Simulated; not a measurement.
Run report: VSi20C20Cl4, geometry relaxation (part 1 of 5)

System: VSi20C20Cl4 (slab, 45 atoms in the cell).
Method: DFT PBE, scalar-relativistic, plane waves, PAW, spin-polarised.

The structure derives from an entry of the Crystallography Open Database. The input holds or restrains some coordinates. Forces given for the steps count only the free coordinates. It belongs to a series of runs on one base structure; here: 1 VCl4 a cell, tilted, over a bridge Si-C site.

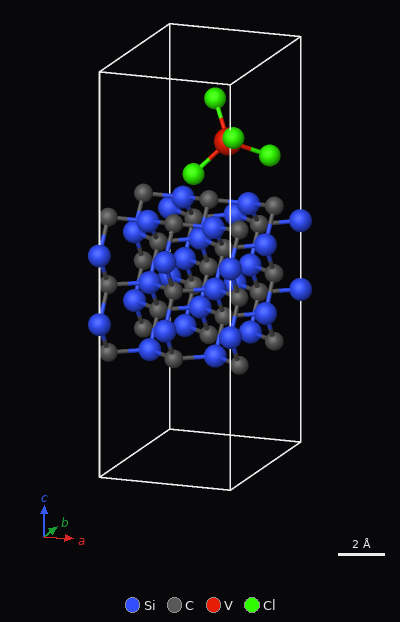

**Figure 1.** The starting structure (ball-and-stick view of the cell of the calculation, with the vacuum cut short, seen slightly off an axis). An atom can appear more than once, as a periodic image.

Input file
```yaml
crystal:
  lattice:
    - [6.1938710141, 0.0, 0.0]
    - [0.0, 8.7594563917, 0.0]
    - [0.0, 0.0, 27.3318710141]
  atoms:
    - { symbol: Si, position: [0.25, 0.75, 0.2926985861] }
    - { symbol: Si, position: [0.25, 0.25, 0.2926985861] }
    - { symbol: Si, position: [0.75, 0.75, 0.2926985861] }
    - { symbol: Si, position: [0.75, 0.25, 0.2926985861] }
    - { symbol: C, position: [0.5, 0.125, 0.2926985861] }
    - { symbol: C, position: [0.5, 0.625, 0.2926985861] }
    - { symbol: C, position: [0.0, 0.125, 0.2926985861] }
    - { symbol: C, position: [0.0, 0.625, 0.2926985861] }
    - { symbol: Si, position: [0.5, 0.5, 0.3493528763] }
    - { symbol: Si, position: [0.5, 0.0, 0.3493528763] }
    - { symbol: Si, position: [0.0, 0.5, 0.3493528763] }
    - { symbol: Si, position: [0.0, 0.0, 0.3493528763] }
    - { symbol: C, position: [0.75, 0.875, 0.3493528763] }
    - { symbol: C, position: [0.75, 0.375, 0.3493528763] }
    - { symbol: C, position: [0.25, 0.875, 0.3493528763] }
    - { symbol: C, position: [0.25, 0.375, 0.3493528763] }
    - { symbol: Si, position: [0.75, 0.2457415704, 0.4053207763] }
    - { symbol: Si, position: [0.75, 0.7457415704, 0.4053207763] }
    - { symbol: Si, position: [0.25, 0.2457415704, 0.4053207763] }
    - { symbol: Si, position: [0.25, 0.7457415704, 0.4053207763] }
    - { symbol: C, position: [0.0, 0.6219099806, 0.4064499544] }
    - { symbol: C, position: [0.0, 0.1219099806, 0.4064499544] }
    - { symbol: C, position: [0.5, 0.6219099806, 0.4064499544] }
    - { symbol: C, position: [0.5, 0.1219099806, 0.4064499544] }
    - { symbol: Si, position: [0.0, -0.0017498135, 0.4646838954] }
    - { symbol: Si, position: [0.0, 0.4982501865, 0.4646838954] }
    - { symbol: Si, position: [0.5, -0.0017498135, 0.4646838954] }
    - { symbol: Si, position: [0.5, 0.4982501865, 0.4646838954] }
    - { symbol: C, position: [0.25, 0.3758501016, 0.4629544415] }
    - { symbol: C, position: [0.25, 0.8758501016, 0.4629544415] }
    - { symbol: C, position: [0.75, 0.3758501016, 0.4629544415] }
    - { symbol: C, position: [0.75, 0.8758501016, 0.4629544415] }
    - { symbol: Si, position: [0.25, 0.7228397396, 0.5100268734] }
    - { symbol: Si, position: [0.25, 0.2228397396, 0.5100268734] }
    - { symbol: Si, position: [0.75, 0.7228397396, 0.5100268734] }
    - { symbol: Si, position: [0.75, 0.2228397396, 0.5100268734] }
    - { symbol: C, position: [0.5, 0.1259884285, 0.5193001129] }
    - { symbol: C, position: [0.5, 0.6259884285, 0.5193001129] }
    - { symbol: C, position: [0.0, 0.1259884285, 0.5193001129] }
    - { symbol: C, position: [0.0, 0.6259884285, 0.5193001129] }
    - { symbol: V, position: [0.8578572111, 0.2300590573, 0.6562830512], spin: 1.0 }
    - { symbol: Cl, position: [1.0089934394, 0.0253524275, 0.6818356378] }
    - { symbol: Cl, position: [0.625, 0.174414084, 0.601255717] }
    - { symbol: Cl, position: [1.0971645421, 0.3787435907, 0.6259704539] }
    - { symbol: Cl, position: [0.700262114, 0.3417357219, 0.7160667374] }
basis:
  ecutwfc: 420
kpoints:
  mp_grid: { grid: [3, 2, 1] }
hamiltonian:
  xc: pbe
scf:
  occupations: { method: gaussian, width: 0.05 }
output:
  forces: true
  eigenvalues: true
  populations: true
  write_density: true
  write_potential: true
  elf: true
  volumetric_format: npy
magnetization:
  spin_polarized: true
relax:
  adjacent_minimum: "off"
  f_tol: 0.04
  max_steps: 100
  constraints: [{ sites: [0, 1, 2, 3, 4, 5, 6, 7, 8, 9, 10, 11, 12, 13, 14, 15] }]
efield:
  axis: 3
  dipole_correction: true
  ramp_width: 0.04
```

Command:
```bash
dft run input.yaml --threads 4 --pin off --max-ram 10240MiB --backend cpu --events-out ev --progress --plain --runs-dir out
```

What the program printed
```
Engine: dft, x86_64-unknown-linux-gnu
Pseudopotentials: kind: paw
Pseudopotential: Si, paw, valence charge 4, recommended cutoff 420 eV (normal), Si.paw
Pseudopotential: C, paw, valence charge 4, recommended cutoff 420 eV (normal), C.paw
Pseudopotential: V, paw, valence charge 13, recommended cutoff 420 eV (normal), V.paw
Pseudopotential: Cl, paw, valence charge 7, recommended cutoff 420 eV (normal), Cl.paw
Functional definition: PBE
  parameter kappa = 0.804
  parameter beta = 0.06672455060314922
  exchange = pbe_x(kappa = kappa, mu = beta*pi^2/3)
  correlation = pbe_c(beta = beta)
Crystal: 45 atoms, lattice volume = 1482.889 Å³
Basis set: ecut = 420 eV, 29015 PW (Γ), exchange–correlation on 90×120×384 points (8 copies of the dense FFT grid, shifted against one another)
Bands: 146, of which v1, the nominal top of the filled ones, is band 101 counted from 1 (100 counted from 0)
Symmetry: 1 space group operations
k-points: 4 of 6 (time reversal used)
Non-local potential: Si, projectors of the file, l = 0: 2, l = 1: 2, l = 2: 2
Non-local potential: C, projectors of the file, l = 0: 2, l = 1: 2, l = 2: 1
Non-local potential: V, projectors of the file, l = 0: 3, l = 1: 2, l = 2: 3, l = 3: 1
Non-local potential: Cl, projectors of the file, l = 0: 2, l = 1: 2, l = 2: 2
PAW form: soft (Blöchl's): semilocal exchange-correlation on the pseudo side does not see the compensation charge
PAW one-centre angular grid: Si, 110 points (default); XC on 64 Gauss nodes
PAW one-centre angular grid: C, 110 points (default); XC on 64 Gauss nodes
PAW one-centre angular grid: V, 590 points (default); XC on 64 Gauss nodes
PAW one-centre angular grid: Cl, 110 points (default); XC on 64 Gauss nodes
Initial density: superposition of atomic densities (neutral atoms: chi_scale 0, normalization atom)
Starting moments: Σ|m| = 1 μB on 1 of 45 sites
Initial wavefunctions: pseudopotential atomic-orbital guess
Functional: x = pbe(κ = 0.804, μ = 0.2195149727645171), c = pbe(β = 0.06672455060314922)
SCF iter   1: F=—  HF=-25001.622910 eV  |F-HF|=—  |Δ(HF+E_count)|=         —  Δρ=4.40e-2 (↑4.40e-2 ↓4.25e-2)  dr2=1.69e2  dr2_m=2.42e-1  M=0.148 μB ∫|m|=0.877 μB  β_m=0.35  ethr=3.10e-3  p=0.000 e·Å  D=3.00e-8 V/Å  ΔV_dip=-0.00 eV  dr2_dipole=9.66e-1  V_vac-E_F(+/−)=6.59/6.59 eV  ⟨swp⟩=8.0  Hψ=6045  notcnv=0  defer=178
Mixer restart at iter 1: flushing history
efield: sawtooth ramp at fractional position 0.9844 (placed from the atoms, in the widest stretch of the axis that holds none; the zero of the levels goes with the place), width 0.0400; the density the first Hamiltonian is built on has a dipole p = 0.000 e·Å; the dipole correction subtracts the counter field D = 3.00e-8 V/Å, which shifts the + side's vacuum level by -0.00 eV against the − side's; the planar-averaged density in the ramp window peaks in size at 2.1e-7 e/Å³
preconditioner: auto → Resta (q_TF=auto, 1.955 Å⁻¹)  ε∞=2.4  [insulator: Δε(μ)=0.056 eV  Ē_g=11.431 eV  σ=0.050 eV  W_gap=0.52  n_scr=178 (ndim 8)  ℏωp=13.4 eV  f_vac=0.535  D(μ)=9.29/eV (n_scr^D=28)  ε∞_Penn≈2.4  vacuum switching on, ρ_ref=9.5e-3 e/Å³]
spin=Collinear: Resta preconditioning applied to the charge; magnetization (m = ρ↑ − ρ↓) channel mixes plain (no charge-response kernel on spin).
SCF iter   2: F=—  HF=-24962.473468 eV  |F-HF|=—  |Δ(HF+E_count)|=    3.91e1  Δρ=2.42e-2 (↑2.42e-2 ↓1.85e-2)  dr2=4.50e1  dr2_m=8.61e-1  M=1.869 μB ∫|m|=1.969 μB  β_m=0.35  ethr=3.10e-3  p=0.714 e·Å  D=8.72e-2 V/Å  ΔV_dip=-2.38 eV  dr2_dipole=1.18e1  V_vac-E_F(+/−)=4.32/6.70 eV  ⟨swp⟩=3.5  Hψ=2379  notcnv=0  defer=303
preconditioner: auto → LDOS  [metal: Δε(μ)=0.022 eV  Ē_g=10.864 eV  σ=0.050 eV  W_gap=0.25  n_scr=178 (ndim 8)  ℏωp=13.4 eV  f_vac=0.539  D(μ)=20.73/eV (n_scr^D=106)]
spin=Collinear: LDOS preconditioning applied to the charge; magnetization (m = ρ↑ − ρ↓) channel mixes plain (no charge-response kernel on spin).
density mixer auto → msr1: a metal under ldos (density of states about μ 0.67 of a free-electron gas's, 178 screened modes)
SCF iter   3: F=—  HF=-24957.014111 eV  |F-HF|=—  |Δ(HF+E_count)|=    5.46e0  Δρ=1.33e-2 (↑1.33e-2 ↓9.42e-3)  dr2=1.47e1  dr2_m=3.30e-1  M=1.767 μB ∫|m|=1.923 μB  β_m=0.49  ethr=3.10e-3  p=0.440 e·Å  D=5.37e-2 V/Å  ΔV_dip=-1.47 eV  dr2_dipole=6.26e0  V_vac-E_F(+/−)=4.62/6.09 eV  ⟨swp⟩=3.6  Hψ=2175  notcnv=0  defer=285
SCF iter   4: F=—  HF=-24956.453055 eV  |F-HF|=—  |Δ(HF+E_count)|=   5.61e-1  Δρ=6.63e-3 (↑6.63e-3 ↓3.81e-3)  dr2=2.13e0  dr2_m=1.13e-1  M=0.837 μB ∫|m|=1.374 μB  β_m=0.59  ethr=3.10e-3  p=-0.082 e·Å  D=-9.96e-3 V/Å  ΔV_dip=0.27 eV  dr2_dipole=6.94e-2  V_vac-E_F(+/−)=5.78/5.51 eV  ⟨swp⟩=2.1  Hψ=1842  notcnv=0  defer=318
SCF iter   5: F=—  HF=-24956.335419 eV  |F-HF|=—  |Δ(HF+E_count)|=   1.18e-1  Δρ=2.87e-3 (↑2.87e-3 ↓1.61e-3)  dr2=1.06e0  dr2_m=2.13e-2  M=1.295 μB ∫|m|=1.666 μB  β_m=0.57  ethr=1.06e-3  p=-0.052 e·Å  D=-6.39e-3 V/Å  ΔV_dip=0.17 eV  dr2_dipole=5.01e-1  V_vac-E_F(+/−)=5.32/5.15 eV  ⟨swp⟩=3.6  Hψ=1715  notcnv=0  defer=314
SCF iter   6: F=—  HF=-24956.325238 eV  |F-HF|=—  |Δ(HF+E_count)|=   1.02e-2  Δρ=1.55e-3 (↑1.55e-3 ↓7.67e-4)  dr2=3.02e-1  dr2_m=7.18e-3  M=1.155 μB ∫|m|=1.614 μB  β_m=0.60  ethr=5.26e-4  p=-0.111 e·Å  D=-1.35e-2 V/Å  ΔV_dip=0.37 eV  dr2_dipole=1.59e-1  V_vac-E_F(+/−)=5.48/5.11 eV  ⟨swp⟩=3.2  Hψ=1401  notcnv=0  defer=292
SCF iter   7: F=—  HF=-24956.323793 eV  |F-HF|=—  |Δ(HF+E_count)|=         —  Δρ=1.18e-3 (↑1.18e-3 ↓4.28e-4)  dr2=1.24e-1  dr2_m=6.35e-3  M=1.090 μB ∫|m|=1.681 μB  β_m=0.60  ethr=1.50e-4  p=-0.160 e·Å  D=-1.96e-2 V/Å  ΔV_dip=0.53 eV  dr2_dipole=6.69e-2  V_vac-E_F(+/−)=5.58/5.05 eV  ⟨swp⟩=1.6  Hψ=1185  notcnv=0  defer=292
SCF iter   8: F=—  HF=-24956.322283 eV  |F-HF|=—  |Δ(HF+E_count)|=   1.51e-3  Δρ=3.90e-4 (↑3.90e-4 ↓3.16e-4)  dr2=4.64e-3  dr2_m=1.22e-3  M=0.975 μB ∫|m|=1.636 μB  β_m=0.65  ethr=6.15e-5  p=-0.188 e·Å  D=-2.30e-2 V/Å  ΔV_dip=0.63 eV  dr2_dipole=6.45e-5  V_vac-E_F(+/−)=5.65/5.02 eV  ⟨swp⟩=2.1  Hψ=1457  notcnv=0  defer=292
SCF iter   9: F=—  HF=-24956.322939 eV  |F-HF|=—  |Δ(HF+E_count)|=   6.56e-4  Δρ=3.91e-4 (↑3.91e-4 ↓1.38e-4)  dr2=7.96e-3  dr2_m=7.89e-4  M=0.977 μB ∫|m|=1.735 μB  β_m=0.65  ethr=2.31e-6  p=-0.187 e·Å  D=-2.28e-2 V/Å  ΔV_dip=0.62 eV  dr2_dipole=3.77e-3  V_vac-E_F(+/−)=5.63/5.01 eV  ⟨swp⟩=2.0  Hψ=1970  notcnv=0  defer=292
SCF iter  10: F=—  HF=-24956.324310 eV  |F-HF|=—  |Δ(HF+E_count)|=   1.37e-3  Δρ=2.54e-4 (↑2.54e-4 ↓1.45e-4)  dr2=1.01e-3  dr2_m=4.91e-4  M=0.941 μB ∫|m|=1.841 μB  β_m=0.83  ethr=2.31e-6  p=-0.192 e·Å  D=-2.35e-2 V/Å  ΔV_dip=0.64 eV  dr2_dipole=1.57e-4  V_vac-E_F(+/−)=5.64/5.00 eV  ⟨swp⟩=2.0  Hψ=1598  notcnv=0  defer=292
SCF iter  11: F=—  HF=-24956.326771 eV  |F-HF|=—  |Δ(HF+E_count)|=   2.46e-3  Δρ=2.15e-4 (↑2.15e-4 ↓1.37e-4)  dr2=1.05e-3  dr2_m=3.61e-4  M=0.947 μB ∫|m|=2.013 μB  β_m=0.91  ethr=5.03e-7  p=-0.194 e·Å  D=-2.37e-2 V/Å  ΔV_dip=0.65 eV  dr2_dipole=6.11e-5  V_vac-E_F(+/−)=5.64/4.99 eV  ⟨swp⟩=2.6  Hψ=2055  notcnv=0  defer=292
SCF iter  12: F=—  HF=-24956.328875 eV  |F-HF|=—  |Δ(HF+E_count)|=   2.10e-3  Δρ=1.67e-4 (↑1.67e-4 ↓1.26e-4)  dr2=1.91e-3  dr2_m=2.30e-4  M=0.972 μB ∫|m|=2.171 μB  β_m=0.53  ethr=5.03e-7  p=-0.194 e·Å  D=-2.37e-2 V/Å  ΔV_dip=0.65 eV  dr2_dipole=9.20e-4  V_vac-E_F(+/−)=5.63/4.98 eV  ⟨swp⟩=2.9  Hψ=2068  notcnv=0  defer=292
SCF iter  13: F=—  HF=-24956.329660 eV  |F-HF|=—  |Δ(HF+E_count)|=   7.85e-4  Δρ=9.11e-5 (↑9.11e-5 ↓6.54e-5)  dr2=5.17e-4  dr2_m=6.73e-5  M=0.985 μB ∫|m|=2.279 μB  β_m=0.74  ethr=5.03e-7  p=-0.200 e·Å  D=-2.43e-2 V/Å  ΔV_dip=0.67 eV  dr2_dipole=2.30e-4  V_vac-E_F(+/−)=5.64/4.97 eV  ⟨swp⟩=2.5  Hψ=1952  notcnv=0  defer=292
SCF iter  14: F=—  HF=-24956.329838 eV  |F-HF|=—  |Δ(HF+E_count)|=   1.79e-4  Δρ=6.78e-5 (↑6.78e-5 ↓3.64e-5)  dr2=9.64e-5  dr2_m=3.12e-5  M=0.989 μB ∫|m|=2.296 μB  β_m=0.87  ethr=2.57e-7  p=-0.202 e·Å  D=-2.46e-2 V/Å  ΔV_dip=0.67 eV  dr2_dipole=3.41e-6  V_vac-E_F(+/−)=5.64/4.97 eV  ⟨swp⟩=2.2  Hψ=1763  notcnv=0  defer=292
SCF iter  15: F=—  HF=-24956.329952 eV  |F-HF|=—  |Δ(HF+E_count)|=   1.14e-4  Δρ=5.94e-5 (↑5.94e-5 ↓2.58e-5)  dr2=1.07e-4  dr2_m=1.98e-5  M=0.992 μB ∫|m|=2.325 μB  β_m=0.93  ethr=4.80e-8  p=-0.201 e·Å  D=-2.45e-2 V/Å  ΔV_dip=0.67 eV  dr2_dipole=1.03e-5  V_vac-E_F(+/−)=5.64/4.97 eV  ⟨swp⟩=2.2  Hψ=1886  notcnv=0  defer=292
SCF iter  16: F=—  HF=-24956.330048 eV  |F-HF|=—  |Δ(HF+E_count)|=   9.66e-5  Δρ=5.15e-5 (↑5.15e-5 ↓2.66e-5)  dr2=1.60e-4  dr2_m=7.55e-6  M=0.995 μB ∫|m|=2.369 μB  β_m=0.70  ethr=4.80e-8  p=-0.201 e·Å  D=-2.45e-2 V/Å  ΔV_dip=0.67 eV  dr2_dipole=1.38e-7  V_vac-E_F(+/−)=5.64/4.97 eV  ⟨swp⟩=3.0  Hψ=2065  notcnv=0  defer=291
SCF iter  17: F=—  HF=-24956.330018 eV  |F-HF|=—  |Δ(HF+E_count)|=   3.01e-5  Δρ=3.88e-5 (↑3.88e-5 ↓2.92e-5)  dr2=1.20e-4  dr2_m=4.79e-6  M=0.998 μB ∫|m|=2.430 μB  β_m=0.89  ethr=4.80e-8  p=-0.200 e·Å  D=-2.44e-2 V/Å  ΔV_dip=0.67 eV  dr2_dipole=8.46e-7  V_vac-E_F(+/−)=5.64/4.97 eV  ⟨swp⟩=3.0  Hψ=2254  notcnv=0  defer=291
SCF iter  18: F=—  HF=-24956.330005 eV  |F-HF|=—  |Δ(HF+E_count)|=   1.37e-5  Δρ=2.85e-5 (↑2.85e-5 ↓2.57e-5)  dr2=6.65e-5  dr2_m=4.10e-6  M=0.998 μB ∫|m|=2.441 μB  β_m=0.95  ethr=4.80e-8  p=-0.200 e·Å  D=-2.44e-2 V/Å  ΔV_dip=0.67 eV  dr2_dipole=9.14e-7  V_vac-E_F(+/−)=5.64/4.97 eV  ⟨swp⟩=1.6  Hψ=1470  notcnv=0  defer=291
SCF iter  19: F=—  HF=-24956.330043 eV  |F-HF|=—  |Δ(HF+E_count)|=   3.84e-5  Δρ=5.07e-5 (↑5.07e-5 ↓1.14e-5)  dr2=2.30e-4  dr2_m=8.18e-6  M=0.997 μB ∫|m|=2.410 μB  β_m=0.53  ethr=1.99e-8  p=-0.200 e·Å  D=-2.45e-2 V/Å  ΔV_dip=0.67 eV  dr2_dipole=1.03e-4  V_vac-E_F(+/−)=5.64/4.97 eV  ⟨swp⟩=45.0  Hψ=18090  notcnv=0  recentre
SCF iter  20: F=-24956.330033 eV  HF=-24956.330034 eV  |F-HF|=9.20e-7  |Δ(HF+E_count)|=   8.56e-6  Δρ=1.50e-5 (↑1.50e-5 ↓6.29e-6)  dr2=5.15e-6  dr2_m=1.05e-6  M=0.997 μB ∫|m|=2.408 μB  ethr=1.99e-8  p=-0.201 e·Å  D=-2.45e-2 V/Å  ΔV_dip=0.67 eV  dr2_dipole=7.27e-7  V_vac-E_F(+/−)=5.64/4.97 eV  ⟨swp⟩=15.4  Hψ=10875  notcnv=0
SCF 1 converged in 20 iterations: F = -24956.330033 eV  dr2 = 5.15e-6
  greatest PAW one-centre occupation: 1.000 electrons in one spin orbital (limit 2), on the V atom at site 40 (counted from 0), in its partial waves of l = 0
relax step   1: F+E_penalty+E_count = -24956.33003342 eV  Δ(F+E_penalty+E_count) = +0.000e0 eV  max|allowed force component| = 1.498e0 eV/Å  Δτ_max = 0.0000 Å  (20 SCF iters, dr2 threshold 4.00e-5 eV, accepted)
Initial density: handed on by an earlier stage of this run
Starting moments: Σ|m| = 1 μB on 1 of 45 sites; this step starts from the density that it was given
Initial wavefunctions: those handed on with the density
iter 1 solved again at ethr=1.00e-4 eV; its pass at ethr=3.10e-3 eV (dr2=2.01e-1 eV) is discarded
```

Cost: the PBE relaxation behind this (45 atoms in its input) took 56 min on 4 threads of Intel Xeon Platinum 8375C (Ice Lake), with a peak memory of 4.9 GiB. The host was shared, and the program was a development build.
